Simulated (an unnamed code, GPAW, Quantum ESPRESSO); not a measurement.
## Bands by layer and vacuum level of monolayer Ta2CS2

Aim: the bands that angle-resolved photoemission would see on monolayer Ta2CS2, and the vacuum level. Spin–orbit coupling is left out of the bands unless a step names it.

Main program and level: unnamed code, Quantum ESPRESSO 7.5 and GPAW 26.7.0; DFT, LDA, plane-wave PAW, default files, scalar-relativistic, in the first sound run; inputs show where later runs differ.

## (1) The structure

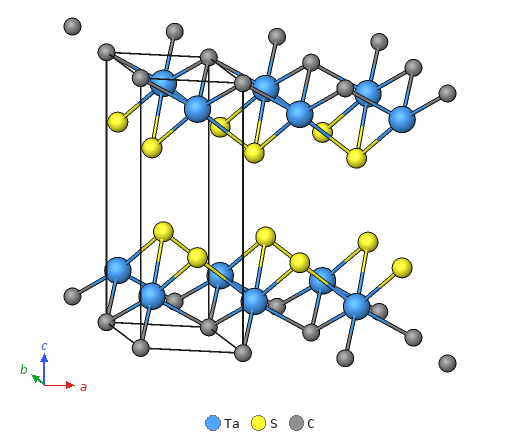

The cell as given, slightly off an axis (tantalum blue, sulfur yellow, carbon grey). 3×2×1 cells are drawn. Bonds to atoms that aren't drawn are left out. Some periodic images of atoms are drawn too.

## (2) The crystal that the slab is cut from

The crystal itself, as given and without relaxation, is the reference for what the surface changes.

input.yaml reads:

```yaml
crystal:
  lattice:
    - [3.2867645185, 0.0, 0.0]
    - [-1.6433822592, 2.8464215693, 0.0]
    - [0.0, 0.0, 8.82369465]
  atoms:
    - { symbol: Ta, position: [0.3333333333, 0.6666666667, 0.13417492] }
    - { symbol: Ta, position: [0.6666666667, 0.3333333333, 0.86582508] }
    - { symbol: S, position: [0.6666666667, 0.3333333333, 0.31588066] }
    - { symbol: S, position: [0.3333333333, 0.6666666667, 0.68411934] }
    - { symbol: C, position: [0.0, 0.0, 0.0] }
kpoints:
  mp_grid: { grid: [12, 12, 6] }
scf:
  occupations: { method: fermi_dirac, width: 0.05 }
  n_extra_bands: 12
hamiltonian:
  xc: lda
  pseudopotentials: { kind: paw }
output:
  forces: true
  stress: true
  efg: { contact_densities: true }
  dos:
    projected: true
    de: 0.05
    e_range: [-30, 12]
    nscf_kmesh: { grid: [18, 18, 6] }
```

Started as:

```sh
$ dft run input.yaml --threads 4 --pin off --max-ram 12288MiB --backend cpu --events-out ev --progress --plain --runs-dir out
```

Numbers of over 12 decimals in the logs are rounded to 6 here.

What it wrote:

```text
scf.n_extra_bands = 12 over 21 filled bands (N_el = 42.0): the run solves 33 bands
Ta: output.efg is read without spin–orbit coupling, which moves field gradients at and beside such atoms by some per cent and up to a factor of two; PAW files take it under magnetization.noncollinear and magnetization.spin_orbit
Engine: dft, aarch64-unknown-linux-gnu
Pseudopotentials: kind: paw
Pseudopotential: Ta, paw, valence charge 13, recommended cutoff 420 eV (normal), Ta.paw
Pseudopotential: S, paw, valence charge 6, recommended cutoff 420 eV (normal), S.paw
Pseudopotential: C, paw, valence charge 4, recommended cutoff 420 eV (normal), C.paw
Functional definition: SPW92
  exchange = slater_x
  correlation = pw_c
Crystal: 5 atoms, lattice volume = 82.550 Å³
Basis set: ecut = 420 eV, 1625 PW (Γ)
Bands: 33, of which v1, the nominal top of the filled ones, is band 21 counted from 1 (20 counted from 0)
Symmetry: 12 space group operations
Space group: P-3m1 (ITA 164), of the structure as read, at distance tolerance 4.4e-5 Å
k-points: 100 of 864
Non-local potential: Ta, projectors of the file, l = 0: 3, l = 1: 2, l = 2: 2, l = 3: 1
Non-local potential: S, projectors of the file, l = 0: 2, l = 1: 2, l = 2: 2
Non-local potential: C, projectors of the file, l = 0: 2, l = 1: 2, l = 2: 1
PAW form: soft (Blöchl's): semilocal exchange-correlation on the pseudo side does not see the compensation charge
PAW frozen core: Ta, regenerated for the run's functional, and the local potential with it (the file was generated under x = pbe(κ = 0.804, μ = 0.219515), c = pbe(β = 0.066725))
PAW frozen core: S, regenerated for the run's functional, and the local potential with it (the file was generated under x = pbe(κ = 0.804, μ = 0.219515), c = pbe(β = 0.066725))
PAW frozen core: C, regenerated for the run's functional, and the local potential with it (the file was generated under x = pbe(κ = 0.804, μ = 0.219515), c = pbe(β = 0.066725))
PAW one-centre angular grid: Ta, 590 points (default); XC on 64 Gauss nodes
PAW one-centre angular grid: S, 110 points (default); XC on 64 Gauss nodes
PAW one-centre angular grid: C, 110 points (default); XC on 64 Gauss nodes
Initial density: superposition of atomic densities (neutral atoms: chi_scale 0, normalization atom), corrected by the library's trained network
Initial wavefunctions: pseudopotential atomic-orbital guess
Functional: x = slater, c = lda
SCF iter   1: F=—  HF=-21352.326924 eV  |F-HF|=—  |Δ(HF+E_count)|=         —  Δρ=1.07e-2  dr2=4.50e-1  ethr=1.77e-3  ⟨swp⟩=6.0  Hψ=15648  notcnv=0  defer=87
preconditioner: auto → LDOS  [metal: Δε(μ)=0.019 eV  Ē_g=10.234 eV  σ=0.050 eV  W_gap=0.09  n_scr=24 (ndim 8)  ℏωp=20.8 eV  f_vac=0.031  D(μ)=1.76/eV (n_scr^D=4)  β→1.0]
SCF iter   2: F=—  HF=-21352.278965 eV  |F-HF|=—  |Δ(HF+E_count)|=   4.80e-2  Δρ=5.03e-3  dr2=4.72e-2  ethr=1.07e-3  ⟨swp⟩=2.3  Hψ=4681  notcnv=0  defer=474
SCF iter   3: F=—  HF=-21352.271212 eV  |F-HF|=—  |Δ(HF+E_count)|=   7.75e-3  Δρ=1.30e-3  dr2=3.56e-3  ethr=1.12e-4  ⟨swp⟩=2.0  Hψ=4608  notcnv=0  defer=482
SCF iter   4: F=—  HF=-21352.270529 eV  |F-HF|=—  |Δ(HF+E_count)|=   6.83e-4  Δρ=2.49e-4  dr2=8.60e-5  ethr=8.48e-6  ⟨swp⟩=2.0  Hψ=3969  notcnv=0  defer=482
SCF iter   5: F=—  HF=-21352.270501 eV  |F-HF|=—  |Δ(HF+E_count)|=   2.85e-5  Δρ=4.86e-5  dr2=1.31e-6  ethr=2.05e-7  ⟨swp⟩=2.1  Hψ=4289  notcnv=0  defer=482
SCF iter   6: F=-21352.270501 eV  HF=-21352.270501 eV  |F-HF|=1.18e-8  |Δ(HF+E_count)|=   6.94e-8  Δρ=8.47e-6  dr2=4.25e-8  ethr=2.38e-10  ⟨swp⟩=12.4  Hψ=18199  notcnv=0
SCF 1 converged in 6 iterations: F = -21352.270501 eV  dr2 = 4.25e-8
  greatest PAW one-centre occupation: 1.000 electrons in one spin orbital (limit 2), on the Ta atom at site 1 (counted from 0), in its partial waves of l = 0
NSCF: frozen V_eff on 202 k-points
SCF converged after 6 iterations
Free energy (F): -21352.270501 eV
Harris-Foulkes:  -21352.270501 eV  (|F-HF|=1.18e-8)
Internal energy: -21352.256205 eV  (E = F + TS)
E sigma→0 (E₀):  -21352.263353 eV
Entropy (-TS):   -0.014296 eV (-2.859 meV/atom)
Fermi energy:    12.003623 eV
--- Per-component energies (eV) ---
  E_band       = -340.822653
  E_kinetic    = 1035.812598
  E_local      = -3463.363022  (includes V_loc(G=0)·N_el)
  E_nonlocal   = 126.467154
  E_hartree    = 1429.978076
  E_xc         = -675.491670
  E_vxc        = -644.970713  (∫ρ·V_xc dr)
  E_paw        = -17526.883562  (= ΣΔE_a)
  E_vpaw       = -254.732448  (= ΣTr[D̂ρ^β])
  E_aug_tail   = 0.000354  (compensation charges beyond the density's cutoff)
  E_ewald      = -2279.663165
  E_core_change = 0.887033  (= ΣΔE_core)
  E_smearing   = -0.014296  (= −TS)
  E_closure    = -0.000000  (closes the sum)
  Σ components = -21352.270501   (vs F -21352.270501, Δ=0.00e0)
--- Forces (eV/Å), atoms counted from 1 ---
  atom   1  Ta     0.00000000    -0.00000000    -0.38998963
  atom   2  Ta    -0.00000000     0.00000000     0.38998963
  atom   3  S      0.00000000    -0.00000000    -0.20544236
  atom   4  S     -0.00000000     0.00000000     0.20544236
  atom   5  C     -0.00000000     0.00000000     0.00000000
  max |Σ_I F_I| component: 2.78e-17 eV/Å
--- Stress (GPa, compression-positive) ---
       -8.069898       0.000000      -0.000000
        0.000000      -8.069898       0.000000
        0.000000       0.000000      -5.748459
  P = ⅓ Tr σ = -7.2961 GPa (-72.961 kbar)
--- PAW observables at the nuclei: V_zz in 10²¹ V/m², potentials from the cell's mean, atoms counted from 1 ---
  atom   1  Ta V_zz =    -8.924111   η = 0.0000   by run symmetry: allowed
            electrostatic potential = -14490.913527 V   contact ρ = 8123659.588651 e/Å³
  atom   2  Ta V_zz =    -8.924111   η = 0.0000   by run symmetry: allowed
            electrostatic potential = -14490.913527 V   contact ρ = 8123659.588651 e/Å³
  atom   3  S  V_zz =    -2.254065   η = 0.0000   by run symmetry: allowed
            electrostatic potential = -1640.422437 V   contact ρ = 19606.709976 e/Å³
  atom   4  S  V_zz =    -2.254065   η = 0.0000   by run symmetry: allowed
            electrostatic potential = -1640.422437 V   contact ρ = 19606.709976 e/Å³
  atom   5  C  V_zz =    +0.186526   η = 0.0000   by run symmetry: allowed
            electrostatic potential = -420.991784 V   contact ρ = 852.364832 e/Å³
--- Band table (eV; the first three rows and the last of 100) ---
  k-point 0: bands = [... 17 lower, 10.7535, 11.2249, 11.2249, 11.7662, 11.7662, 11.7905, 13.7500, 13.7500, ... 8 higher]
  k-point 1: bands = [... 17 lower, 10.4326, 11.2271, 11.2271, 11.7518, 11.7518, 11.9493, 13.7499, 13.7499, ... 8 higher]
  k-point 2: bands = [... 17 lower, 9.8092, 11.2319, 11.2319, 11.7227, 11.7227, 12.1454, 13.7501, 13.7501, ... 8 higher]
  k-point 99: bands = [... 17 lower, 8.1799, 8.6684, 8.6684, 12.8420, 12.8420, 13.0702, 14.9164, 14.9468, ... 8 higher]
```

Wall time 8.9 s (4 threads of Arm Neoverse V2, shared host); peak memory 0.56 GiB; 29 s of CPU time.

The column dr2 measures how far the density is from self-consistency, as an energy; F and HF (Harris–Foulkes) agree once it is small.

This step gave:

```
free energy                                    : -21352.2705 eV
energy at zero smearing                        : -21352.2634 eV
smearing term TS                               : 0.01430 eV
Fermi energy                                   : 12.00 eV
symmetry operations                            : 12
pressure                                       : -7.296 GPa
zero of energy                                 : Fermi level
share of occupied states in no projected shell : 0.009 of the occupied states in the window
DOS at the Fermi level                         : 1.238 states/eV/cell
```

The DOS has structure finer than the step of the table below, so its rows give means over 2 eV, whole bins alone (the curve runs from -16.0 to 6.92 eV). Peaks (eV: height): total -4.7: 8.85, 2.6: 5.88, 3.1: 7.75, 3.5: 5.81; S 3p -5.6: 2.35, -5.0: 2.49, -3.9: 1.88, -2.6: 3.26; Ta 5d 2.1: 3.55, 2.6: 4.51, 3.1: 5.41, 3.5: 4.55; C 2p -6.4: 0.777, -5.6: 1.01, -4.7: 2.99, -3.9: 0.801; S 3s -12.5: 3.58, -11.7: 0.955.

* holds the states left over by the projection beside any projected weight of its own. DOS against E, zero at the Fermi level; means over each step; 7 of 8 lines; values in states/eV/cell:

```
E (eV)    total    S 3p    Ta 5d     C 2p     S 3s     C 2s    Ta 6s
   -14    0.742  0.0200   0.0320  0.00669    0.476   0.0233    0.176
   -12     2.25  0.0295    0.420  0.00815     1.08    0.539    0.133
   -10  0.00980  5.8e-5  0.00171   1.0e-5  0.00175  0.00568   2.6e-4
    -8    0.169  0.0311   0.0587   0.0474  0.00497   9.6e-4   0.0240
    -6     1.97   0.557    0.617    0.524   0.0637   0.0133    0.164
    -4     4.26    1.75     1.48    0.812   0.0680   0.0202   0.0277
    -2     2.97    1.75    0.830    0.211   0.0606   0.0232   0.0256
     0     1.32   0.394    0.779    0.105  0.00480  0.00415  0.00804
     2     3.05   0.363     2.26    0.249   0.0275  0.00488   0.0480
     4     2.79   0.451     1.86    0.166   0.0350   0.0239   0.0833
```

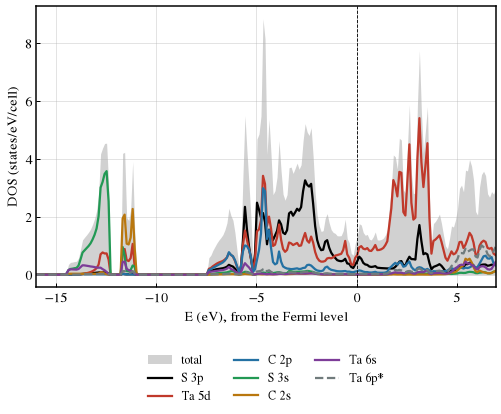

DOS, plotted against E.

Recipe: projected DOS times atomic cross section and asymmetry factor (unpolarised light, 54.7° from the beam), occupied states only, Fermi edge at 20 K, a Lorentzian width of 0.2 eV growing by 0.03 eV per eV of binding energy, and a resolution of 0.35 eV. The files freeze Ta 4f, so the spectra stop above those lines. Curves are cut 10 eV under the photon energy, above any shell that the free atom's threshold puts out of reach, or at the lower edge of the window: 11.2 eV at 21.2 eV, 16 eV at 60 eV, 16 eV at 1486.7 eV and 16 eV at 5950 eV. Matrix elements of the solid and inelastic losses aren't modelled, nor non-dipole terms, which matter above 3 keV.

How the area divides among the shells (%):

```
shell  21.2 eV  60 eV  1486.7 eV  5950 eV
Ta 6s      0.0    0.2        1.6      4.7
Ta 5d     65.2   46.0       59.3     63.5
 S 3s      0.0    9.5       22.0     25.1
 S 3p     17.4   22.2       14.2      4.6
 C 2s      0.3    6.7        2.5      1.3
 C 2p     16.9   15.3        0.2      0.0
```

Cross sections used, in Mb an electron:

```
shell  21.2 eV  60 eV  1486.7 eV  5950 eV
Ta 6s    0.025  0.013     2.3e-4   2.0e-5
Ta 5d      5.2   0.43     0.0012   4.0e-5
 S 3s        -   0.19     9.8e-4   3.4e-5
 S 3p      1.1   0.18     2.5e-4   2.5e-6
 C 2s     0.58   0.38     3.1e-4   5.1e-6
 C 2p      2.7   0.33     9.8e-6   4.0e-8
```

At this lattice the functional leaves a pressure of -7.3 GPa, which narrows the bands against the functional's own equilibrium. At the Fermi level the DOS is 1.24 states/eV a cell, and on the broadened curves Ta 5d holds 53 % of the total there.

(Continued in part 2 of 8.)

[Logs are printed without paths, hosts, clocks, repeated set-up lines and the standing remarks that a program may print on its own settings, such as how far it seeks lower states.]

[Hosts, paths, dates, database ids (printed as entryN), source tags and the programs' standing remarks are cut or masked in the printed files.]

[Maps of the electrostatic potential energy from the unnamed code leave out the sawtooth potential of an applied field or a dipole correction, so their vacuum need not be flat; work functions include it.]
